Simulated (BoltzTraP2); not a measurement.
# ZnCdS₂: S against the chemical potential

ZnCdS₂, trigonal, space group P3m1 (No. 156); a = 3.886 Å and c = 6.457 Å. Bands from the unnamed code with LDA, interpolated and summed by BoltzTraP2 with a constant relaxation time.

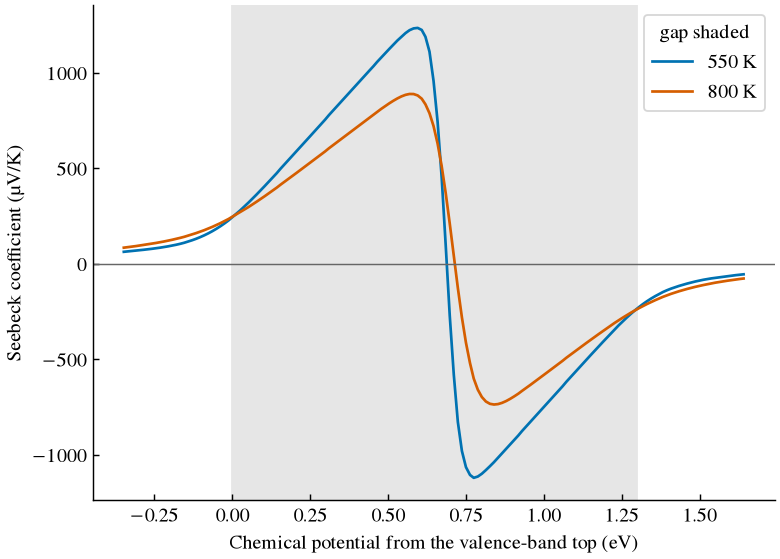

At 550 K S reaches 1234 µV/K on the hole side of the gap and −1122 µV/K on the electron side. It passes through zero at 0.69 eV, where the parts of holes and electrons cancel, close to the middle of the gap. The rule of Goldsmid and Sharp, E_g ≈ 2e|S|T at the largest |S|, gives 1.36 eV; the gap of these bands is 1.30 eV. LDA tends to make gaps too small, and the peaks with them. Spin–orbit coupling is left out; it would split the bands at the edges, which can change the curves for holes most. The run says nothing on whether this crystal structure is the stable one.

Unless a measurement is named, the values are calculated.

Wall times in the study that this comes from, which may hold more runs than are used here (LDA, ZnCdS2, 4 atoms), all on 2 threads of Intel Xeon 6975P-C (Granite Rapids), shared host:

| program | run | k-mesh | cutoff | dense mesh | wall time |
| --- | --- | --- | --- | --- | --- |
| unnamed code | cell relaxation | 9×9×4 | 420 eV | – | 14 s |
| unnamed code | SCF, dense-mesh levels and bands, from a saved state | 9×9×4 | 420 eV | 18×18×10 | 27 s |
| BoltzTraP2 | BoltzTraP2 interpolation and integration | – | – | 18×18×10 | 6.3 s |
